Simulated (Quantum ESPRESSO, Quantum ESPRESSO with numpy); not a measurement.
# Carriers in K2Te, part 6 of 6

Wanted: the gap, valleys, effective masses and constant-relaxation-time transport of K2Te.

Quantum ESPRESSO 7.5; DFT LDA, scalar-relativistic, plane waves, GBRV ultrasoft pseudopotentials.

So far. Step 4 (Ground state): At this level the gap is 2.19 eV on the k-mesh of the self-consistent run, which can miss the band edges. Step 6 (Bands along a path): On this path the gap is indirect, 2.19 eV, with the valence top between X and U and the conduction bottom at Γ. The least direct gap is 2.30 eV. The relaxed cell has a = 7.873 Å (conventional setting).

The database entry behind the starting cell differs from later determinations by our own check (0.1 to 0.3 % short, probably kX units), so it need not match the best structure at ambient conditions.

## 9. Curvature at the band edges

The curvature is taken from levels at small steps around each extremum, in 13 directions and at two step lengths.

Input file bands.in:

```
&control
  verbosity = 'high'
   calculation = 'bands'
   prefix = 'x'
   outdir = './tmp'
   pseudo_dir = './pseudo'
/
&system
  nbnd = 21
   ibrav = 0
   nat = 3
   ntyp = 2
   ecutwfc = 40.0
   ecutrho = 240.0
   occupations = 'fixed'
/
&electrons
  diago_full_acc = .true.
  diago_thr_init = 1.0d-9
   conv_thr = 1.0d-12
   mixing_beta = 0.7
   electron_maxstep = 100
/
ATOMIC_SPECIES
 K      39.0983  K.upf
 Te    127.6000  Te.upf
CELL_PARAMETERS angstrom
     0.000000000    3.936722228    3.936722228
     3.936722228    0.000000000    3.936722228
     3.936722228    3.936722228    0.000000000
ATOMIC_POSITIONS crystal
 K      0.250000000   0.250000000   0.250000000
 K      0.750000000   0.750000000   0.750000000
 Te     0.000000000   0.000000000   0.000000000
K_POINTS crystal
 159
   0.000000000  0.000000000  0.000000000 1
   0.000000000  0.005012390  0.005012390 1
   0.005012390  0.000000000  0.005012390 1
   0.005012390  0.005012390  0.000000000 1
   0.003544295  0.003544295  0.007088591 1
  -0.003544295  0.003544295  0.000000000 1
   0.003544295  0.007088591  0.003544295 1
  -0.003544295  0.000000000  0.003544295 1
      [... 151 more points cut here ...]
```

On the command line:

```console
> OMP_NUM_THREADS=1 mpirun -n 4 pw.x -nk 4 -in bands.in > bands.out
```

The program printed:

```text
[banner, memory and clock lines left out]
Program PWSCF v.7.5

     Atomic positions and unit cell read from directory:
     ./tmp/x.save/

     Message from routine setup:
     using ibrav=0 with symmetry is DISCOURAGED, use correct ibrav instead

     G-vector sticks info

     bravais-lattice index     =            0
     lattice parameter (alat)  =      10.5208  a.u.
     unit-cell volume          =     823.4380 (a.u.)^3
     number of atoms/cell      =            3
     number of atomic types    =            2
     number of electrons       =        24.00
     number of Kohn-Sham states=           21
     kinetic-energy cutoff     =      40.0000  Ry
     charge density cutoff     =     240.0000  Ry
     Exchange-correlation= SLA  PZ   NOGX NOGC
                           (   1   1   0   0   0   0   0)

     celldm(1)=  10.520797  celldm(2)=   0.000000  celldm(3)=   0.000000
     celldm(4)=   0.000000  celldm(5)=   0.000000  celldm(6)=   0.000000

     crystal axes: (cart. coord. in units of alat)
               a(1) = (   0.000000   0.707107   0.707107 )
               a(2) = (   0.707107   0.000000   0.707107 )
               a(3) = (   0.707107   0.707107   0.000000 )

     reciprocal axes: (cart. coord. in units 2 pi/alat)
               b(1) = ( -0.707107  0.707107  0.707107 )
               b(2) = (  0.707107 -0.707107  0.707107 )
               b(3) = (  0.707107  0.707107 -0.707107 )

     PseudoPot. # 1 for K  read from file:
     ./pseudo/K.upf
     Pseudo is Ultrasoft + core correction, Zval =  9.0
     Using radial grid of  841 points,  6 beta functions with:
                l(1) =   0
                l(2) =   0
                l(3) =   1
                l(4) =   1
                l(5) =   2
                l(6) =   2
     Q(r) pseudized with  6 coefficients,  rinner =    1.500   1.500   1.500
                                                       1.500   1.500

     PseudoPot. # 2 for Te read from file:
     ./pseudo/Te.upf
     Pseudo is Ultrasoft + core correction, Zval =  6.0
     Using radial grid of  891 points,  5 beta functions with:
                l(1) =   0
                l(2) =   0
                l(3) =   1
                l(4) =   1
                l(5) =   2
     Q(r) pseudized with  6 coefficients,  rinner =    1.800   1.800   1.800
                                                       1.800   1.800

     atomic species   valence    mass     pseudopotential
     K                 9.00    39.09830     K ( 1.00)
     Te                6.00   127.60000     Te( 1.00)

     48 Sym. Ops., with inversion, found

   Cartesian axes

     site n.     atom                  positions (alat units)
         1        K      tau(   1) = (   0.3535534   0.3535534   0.3535534  )
         2        K      tau(   2) = (   1.0606602   1.0606602   1.0606602  )
         3        Te     tau(   3) = (   0.0000000   0.0000000   0.0000000  )

   Crystallographic axes

     site n.     atom                  positions (cryst. coord.)
         1        K      tau(   1) = (  0.2500000  0.2500000  0.2500000  )
         2        K      tau(   2) = (  0.7500000  0.7500000  0.7500000  )
         3        Te     tau(   3) = (  0.0000000  0.0000000  0.0000000  )

     number of k points=   159
                       cart. coord. in units 2pi/alat
        k(    1) = (   0.0000000   0.0000000   0.0000000), wk =   0.0125786
        k(    2) = (   0.0070886  -0.0000000   0.0000000), wk =   0.0125786
        k(    3) = (  -0.0000000   0.0070886   0.0000000), wk =   0.0125786
        k(    4) = (   0.0000000  -0.0000000   0.0070886), wk =   0.0125786
        k(    5) = (   0.0050124   0.0050124  -0.0000000), wk =   0.0125786
        k(    6) = (   0.0050124  -0.0050124   0.0000000), wk =   0.0125786
        [...]

                       cryst. coord.
        k(    1) = (   0.0000000   0.0000000   0.0000000), wk =   0.0125786
        k(    2) = (  -0.0000000   0.0050124   0.0050124), wk =   0.0125786
        k(    3) = (   0.0050124  -0.0000000   0.0050124), wk =   0.0125786
        k(    4) = (   0.0050124   0.0050124  -0.0000000), wk =   0.0125786
        k(    5) = (   0.0035443   0.0035443   0.0070886), wk =   0.0125786
        k(    6) = (  -0.0035443   0.0035443   0.0000000), wk =   0.0125786
        [...]

     Dense  grid:    51493 G-vectors     FFT dimensions: (  54,  54,  54)

     Smooth grid:    27989 G-vectors     FFT dimensions: (  45,  45,  45)

     Dynamical RAM for                 wfc:       1.13 MB

     Dynamical RAM for     wfc (w. buffer):       1.13 MB

     Dynamical RAM for           str. fact:       1.57 MB

     Dynamical RAM for           local pot:       0.00 MB

     Dynamical RAM for          nlocal pot:       2.63 MB

     Dynamical RAM for                qrad:       2.49 MB

     Dynamical RAM for          rho,v,vnew:       5.96 MB

     Dynamical RAM for           G-vectors:       3.16 MB

     Dynamical RAM for          h,s,v(r/c):       0.08 MB

     Dynamical RAM for          <psi|beta>:       0.02 MB

     Dynamical RAM for                 psi:       2.25 MB

     Dynamical RAM for                hpsi:       2.25 MB

     Dynamical RAM for                spsi:       2.25 MB

     Dynamical RAM for      wfcinit/wfcrot:       2.26 MB

     Dynamical RAM for           addusdens:      37.52 MB

     The potential is recalculated from file :
     ./tmp/x.save/charge-density

     Starting wfcs are   20 randomized atomic wfcs +    1 random wfcs

     Band Structure Calculation
     Davidson diagonalization with overlap

     Computing kpt #:     1  of    40 on this pool

     Computing kpt #:     2  of    40 on this pool

     Computing kpt #:     3  of    40 on this pool

     Computing kpt #:     4  of    40 on this pool

     Computing kpt #:     5  of    40 on this pool

     Computing kpt #:     6  of    40 on this pool

     Computing kpt #:     7  of    40 on this pool

     Computing kpt #:     8  of    40 on this pool

     Computing kpt #:     9  of    40 on this pool

     Computing kpt #:    10  of    40 on this pool

     Computing kpt #:    11  of    40 on this pool

     Computing kpt #:    12  of    40 on this pool

     Computing kpt #:    13  of    40 on this pool

     Computing kpt #:    14  of    40 on this pool

     Computing kpt #:    15  of    40 on this pool

     Computing kpt #:    16  of    40 on this pool

[...]
Computing kpt #:    33  of    40 on this pool

     Computing kpt #:    34  of    40 on this pool

     Computing kpt #:    35  of    40 on this pool

     Computing kpt #:    36  of    40 on this pool

     Computing kpt #:    37  of    40 on this pool

     Computing kpt #:    38  of    40 on this pool

     Computing kpt #:    39  of    40 on this pool

     Computing kpt #:    40  of    40 on this pool

     ethr =  1.00E-09,  avg # of iterations = 70.0

     End of band structure calculation

          k = 0.0000 0.0000 0.0000 (  3527 PWs)   bands (ev):

   -26.7571 -26.7125 -10.5285 -10.5285 -10.5285 -10.3728 -10.3728 -10.3728
    -6.4494   2.1407   2.1407   2.1407   4.4441   7.1021   7.1021   9.0213
     9.0213   9.0213   9.4653   9.4653   9.4653

          k = 0.0071-0.0000 0.0000 (  3527 PWs)   bands (ev):

   -26.7571 -26.7125 -10.5285 -10.5285 -10.5284 -10.3728 -10.3727 -10.3727
    -6.4494   2.1403   2.1408   2.1408   4.4450   7.1019   7.1023   9.0202
     9.0214   9.0214   9.4648   9.4652   9.4652

          k =-0.0000 0.0071 0.0000 (  3527 PWs)   bands (ev):

   -26.7571 -26.7125 -10.5285 -10.5285 -10.5284 -10.3728 -10.3727 -10.3727
    -6.4494   2.1403   2.1408   2.1408   4.4450   7.1019   7.1023   9.0202
     9.0214   9.0214   9.4648   9.4652   9.4652

          k = 0.0000-0.0000 0.0071 (  3527 PWs)   bands (ev):

   -26.7571 -26.7125 -10.5285 -10.5285 -10.5284 -10.3728 -10.3727 -10.3727
    -6.4494   2.1403   2.1408   2.1408   4.4450   7.1019   7.1023   9.0202
     9.0214   9.0214   9.4648   9.4652   9.4652

     [... levels at further points cut ...]
          k = 0.0409-0.5571 0.4753 (  3518 PWs)   bands (ev):

   -26.7364 -26.7317 -10.6393 -10.5608 -10.5230 -10.4007 -10.3660 -10.3350
    -6.2012   1.5903   1.9115   2.2526   5.5768   6.9585   7.9125   8.0300
     8.4307   8.8658   9.8019   9.8983  10.6268

     XML data file, pseudopotentials, collected wavefunctions
```

The job ended after 74 s (4 MPI ranks of Arm Neoverse V2, shared host; peak memory 0.09 GiB).

Numbers from this step:

* gap: 2.186 eV
* least direct gap at the extrema: 2.303 eV

Principal masses from central differences at 0.008 and 0.03 1/Å; none where several bands meet, where no mass tensor could be fitted or where the gap at the point is too small for a parabola; 0.04 and 0.08 1/Å away from Γ, extrapolated to zero step, since the plane-wave count jumps with k. Band extrema:

```csv
band,point,k1,k2,k3,valleys in the zone,degeneracy,E - E_VBM (eV),direct gap there (eV),m1 (m_e),m2 (m_e),m3 (m_e),DOS mass of one valley (m_e),conductivity mass (m_e),non-parabolicity (1/eV)
conduction,Γ,0,0,0,1,1,2.186,2.303,0.279,0.279,0.279,0.279,0.279,-
conduction,X,0,-0.5,-0.5,3,1,2.959,2.963,0.642,0.936,0.936,0.826,0.812,-
valence,Γ-K 0.97,0,0.365,-0.365,12,1,0,3.307,2.78,15.5,22.5,9.9,6.4,-
```

Cartesian directions of the cell. Directional masses, by row:

```csv
band,point,branch from the edge,offset from the edge (eV),m along 100 (m_e),m along 010 (m_e),m along 001 (m_e),m along 110 (m_e),m along 101 (m_e),m along 011 (m_e),m along 111 (m_e)
conduction,Γ,1,0,0.279,0.279,0.279,0.279,0.279,0.279,0.279
conduction,X,1,0,0.643,0.936,0.936,0.761,0.761,0.937,0.812
valence,Γ-K 0.97,1,0,15.4,4.94,4.94,7.51,7.51,2.78,3.82
```

The band alignment (eV, zero at the valence-band maximum):

```csv
,energy (eV)
conduction Γ,2.19
conduction X,2.96
valence Γ-K 0.97,0.00
```

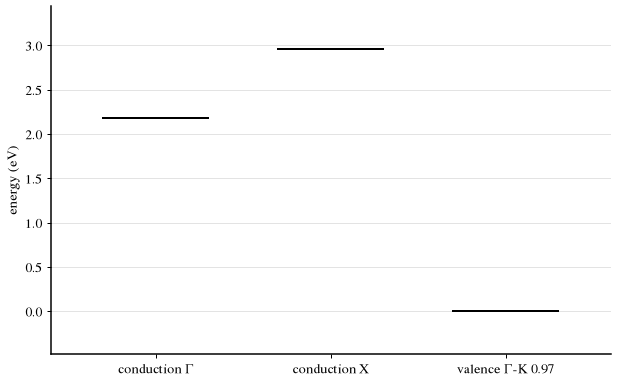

Band alignment.

The refined gap is 2.186 eV, within a few meV of the value on the ground-state mesh. Spin–orbit coupling is left out, and with these heavy atoms it can move the edges and change the masses.

## 10. Transport from the interpolated bands

The bands are interpolated by star functions and summed on a fine mesh. With rigid bands and one relaxation time τ, the Seebeck coefficient is free of τ and the conductivities scale with it.

This step: DFT LDA, scalar-relativistic, plane waves, GBRV ultrasoft pseudopotentials (Quantum ESPRESSO with numpy post-processing).

Numbers from this step:

| Quantity | Value |
| --- | --- |
| hole density-of-states mass at 300 K | 44.6 m_e, all valleys |
| electron density-of-states mass at 300 K | 0.283 m_e, all valleys; rough where light |
| gap used | 2.186 eV |

Rigid bands, constant relaxation time; rows that the mesh does not resolve are left out; x, y and z agree. Transport, by row, the first 40 of 48 rows:

```csv
T (K),"doping (cm^-3, + holes)",mu - E_VBM (eV),S x (uV/K),sigma/tau x (1/(Ω m s)),kappa_e/tau x (W/(m K s)),S² sigma/tau x (W/(m K² s)),"R_H, B along z (cm³/C)",Lorenz number (1e-8 V²/K²),conductivity mass (m_e),minority/majority carriers,mean S with tau ~ 1/DOS (uV/K)
300,-1.00e21,3.027,-26.8,5.37e19,4.07e14,3.86e10,-0.00651,2.53,0.525,1.00e-50,46
300,-3.00e20,2.686,-21.2,2.24e19,1.62e14,1.00e10,-0.0208,2.42,0.378,1.90e-44,-6.9
300,-1.00e20,2.443,-41.1,8.58e18,6.08e13,1.45e10,-0.0624,2.36,0.328,6.90e-40,-24.1
300,-3.00e19,2.302,-85,2.78e18,1.83e13,2.01e10,-0.208,2.19,0.305,5.40e-37,-59
300,-1.00e19,2.233,-150.6,9.55e17,5.76e12,2.17e10,-0.623,2.01,0.295,2.30e-35,-110.3
300,-3.00e18,2.187,-241.3,2.90e17,1.66e12,1.69e10,-2.08,1.9,0.291,4.60e-34,-192.9
300,-1.00e18,2.154,-331.8,9.71e16,5.44e11,1.07e10,-6.23,1.87,0.29,4.90e-33,-280.8
300,-1.00e17,2.092,-528.3,9.73e15,5.39e10,2.72e9,-62.3,1.85,0.29,5.30e-31,-476
300,1.00e17,0.2901,1129,1.58e14,7.12e8,2.01e8,280,1.5,17.9,5.40e-31,-
300,1.00e18,0.2306,930.6,1.58e15,7.12e9,1.37e9,28,1.5,17.9,5.40e-33,1006
300,3.00e18,0.2021,835.9,4.73e15,2.13e10,3.31e9,9.32,1.5,17.9,6.00e-34,911.7
300,1.00e19,0.171,732.2,1.58e16,7.12e10,8.46e9,2.8,1.5,17.9,5.40e-35,807.9
300,3.00e19,0.1426,637.5,4.73e16,2.14e11,1.92e10,0.933,1.5,17.9,6.00e-36,713.3
300,1.00e20,0.1113,533.8,1.58e17,7.13e11,4.49e10,0.28,1.51,17.9,5.40e-37,609.5
300,3.00e20,0.0825,439.2,4.73e17,2.15e12,9.12e10,0.0941,1.51,17.9,5.90e-38,514.8
300,1.00e21,0.0501,335.6,1.57e18,7.24e12,1.77e11,0.0288,1.54,17.9,5.00e-39,410.7
600,-1.00e21,3.005,-48.6,5.26e19,8.40e14,1.24e11,-0.00661,2.66,0.536,6.80e-25,64.3
600,-3.00e20,2.679,-42.5,2.22e19,3.18e14,4.00e10,-0.0209,2.39,0.382,1.20e-21,-14.6
600,-1.00e20,2.433,-79.8,8.44e18,1.12e14,5.38e10,-0.0626,2.2,0.334,4.30e-19,-49.8
600,-3.00e19,2.282,-148.8,2.70e18,3.26e13,5.99e10,-0.209,2.01,0.313,2.70e-17,-110.3
600,-1.00e19,2.196,-230.4,9.22e17,1.05e13,4.89e10,-0.625,1.9,0.306,4.20e-16,-185.2
600,-3.00e18,2.123,-329,2.79e17,3.10e12,3.02e10,-2.08,1.85,0.303,5.80e-15,-280.4
600,-1.00e18,2.063,-422.2,9.32e16,1.03e12,1.66e10,-6.25,1.84,0.302,5.60e-14,-372.4
600,-1.00e17,1.942,-619.9,9.34e15,1.03e11,3.59e9,-62.5,1.83,0.302,5.70e-12,-569.7
600,1.00e17,0.6039,1165,1.84e14,1.29e9,2.50e8,237,1.17,15.3,5.70e-12,-
600,1.00e18,0.4849,966.9,1.84e15,1.29e10,1.72e9,23.7,1.17,15.3,5.70e-14,1038
600,3.00e18,0.4281,872.2,5.52e15,3.86e10,4.20e9,7.89,1.17,15.3,6.40e-15,943.4
600,1.00e19,0.3658,768.5,1.84e16,1.29e11,1.09e10,2.37,1.17,15.3,5.70e-16,839.6
600,3.00e19,0.3089,673.8,5.52e16,3.86e11,2.51e10,0.789,1.17,15.3,6.40e-17,744.9
600,1.00e20,0.2465,570,1.84e17,1.29e12,5.99e10,0.237,1.17,15.3,5.70e-18,641.1
600,3.00e20,0.1891,475.1,5.54e17,3.88e12,1.25e11,0.0787,1.17,15.3,6.30e-19,546
600,1.00e21,0.1249,370.6,1.86e18,1.31e13,2.55e11,0.0235,1.17,15.2,5.40e-20,440.9
900,-1.00e21,2.973,-67.7,5.08e19,1.23e15,2.33e11,-0.00676,2.68,0.554,3.30e-16,55.6
900,-3.00e20,2.663,-67.4,2.16e19,4.78e14,9.81e10,-0.0211,2.46,0.391,6.00e-14,-21.1
900,-1.00e20,2.416,-114.4,8.23e18,1.57e14,1.08e11,-0.0628,2.13,0.342,4.30e-12,-73.9
900,-3.00e19,2.249,-195,2.61e18,4.58e13,9.94e10,-0.209,1.95,0.323,1.20e-10,-149.8
900,-1.00e19,2.14,-281.9,8.88e17,1.50e13,7.05e10,-0.627,1.88,0.317,1.50e-9,-233.3
900,-3.00e18,2.038,-382.7,2.68e17,4.46e12,3.93e10,-2.09,1.85,0.315,1.90e-8,-332.6
900,-1.00e18,1.951,-476.5,8.96e16,1.48e12,2.03e10,-6.27,1.84,0.315,1.80e-7,-425.9
900,-1.00e17,1.771,-674.6,8.96e15,1.48e11,4.08e9,-62.7,1.84,0.314,1.80e-5,-623.7
```

Mean of the diagonal. Table of Seebeck coefficient by p-type doping:

```csv
p-type doping (cm^-3),300 K (μV/K),600 K (μV/K),900 K (μV/K)
1.0e17,1129,1165,1169
1.0e18,931,967,972
3.0e18,836,872,878
1.0e19,732,768,774
3.0e19,638,674,679
1.0e20,534,570,575
3.0e20,439,475,480
1.0e21,336,371,376
```

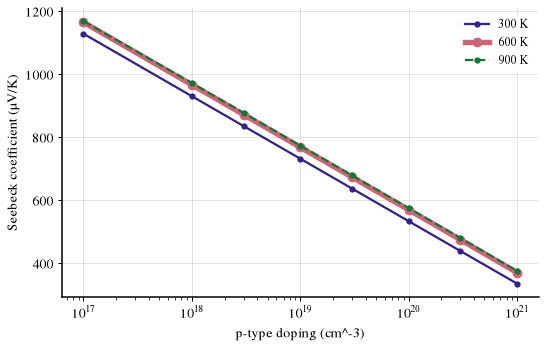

Seebeck coefficient, plotted against p-type doping.

The density of states has structure finer than the step of the table below, so its rows give means over 0.5 eV, whole bins alone (the curve runs from -1.5 to 3.68 eV). Peaks (eV: height): -0.72: 9.67, -0.02: 56.3.

The density of states by energy, zero at the valence-band maximum; means over each step:

```csv
energy (eV),density of states (states/eV/cell)
-1.0,1.03
-0.5,4.13
0.0,6.85
0.5,0
1.0,0
1.5,0
2.0,0.00284
2.5,0.0870
3.0,0.692
```

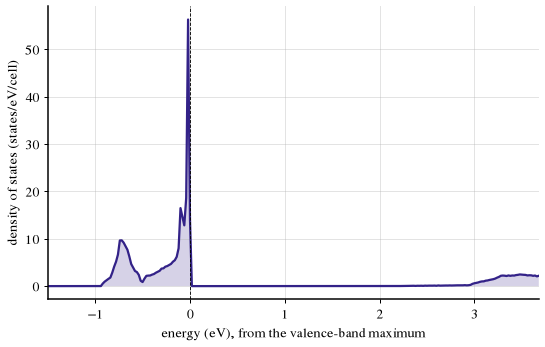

Density of states against energy.

Settings: bands on 14×14×14 points, 692 star functions (5 a point), sums on 90×90×90; no shift of the gap.

The thermal density-of-states mass of electrons, 0.28 mₑ, agrees with 0.28 mₑ from the curvature and the valley count.

## 11. Outcome

- gap: 2.186 eV, indirect
- valence-band maximum: Γ–K at 0.97
- conduction-band minimum: Γ
- electron masses (mₑ): 0.279, 0.279, 0.279
- hole masses (mₑ): 2.78, 15.5, 22.5
- hole valleys: 12
- Seebeck coefficient at 300 K, n-type 1e19 cm⁻³ (x, y, z): -151, -151, -151 µV/K
- Seebeck coefficient at 300 K, p-type 1e19 cm⁻³ (x, y, z): 732, 732, 732 µV/K

What this shows: K2Te has an indirect gap of 2.19 eV at this level, from Γ–K at 0.97 to Γ, with conductivity masses of 0.28 mₑ (from the curvature) for electrons and 6.4 mₑ for holes. The conduction valley is nearly isotropic. At 1e20 cm⁻³ and 300 K the power factor over τ is larger for holes, by a factor of 3.1; equal relaxation times are assumed, which favours heavy bands. Between 1e17 and 1e18 cm⁻³ the Seebeck coefficient of holes falls by 198 µV/K, the (k/e) ln 10 = 198 µV/K a decade of a non-degenerate gas. At 300 K and 1e18 cm⁻³ the holes give a Lorenz number of 1.50e-8 V²/K², against 1.86e-8 for one parabolic band: bands that are flat along one direction or narrow against kT pull it down (1.49e-8 in two dimensions). Holes this heavy tend to trap themselves as small polarons, for which band transport fails. Semilocal functionals usually give gaps that are too small, and light masses that are too light along with them. Spin–orbit coupling is left out, which can shift and split bands of the heavier elements. A valley off the symmetry points is so flat that its masses mean little at room temperature.

[Launcher and loader lines and one remark on files are left out of these logs.]

[Logs are printed without paths, hosts, clocks, repeated set-up lines and the standing remarks that a program may print on its own settings, such as how far it seeks lower states.]

[Hosts, paths, dates, database ids (printed as entryN), source tags and the programs' standing remarks are cut or masked in the printed files.]
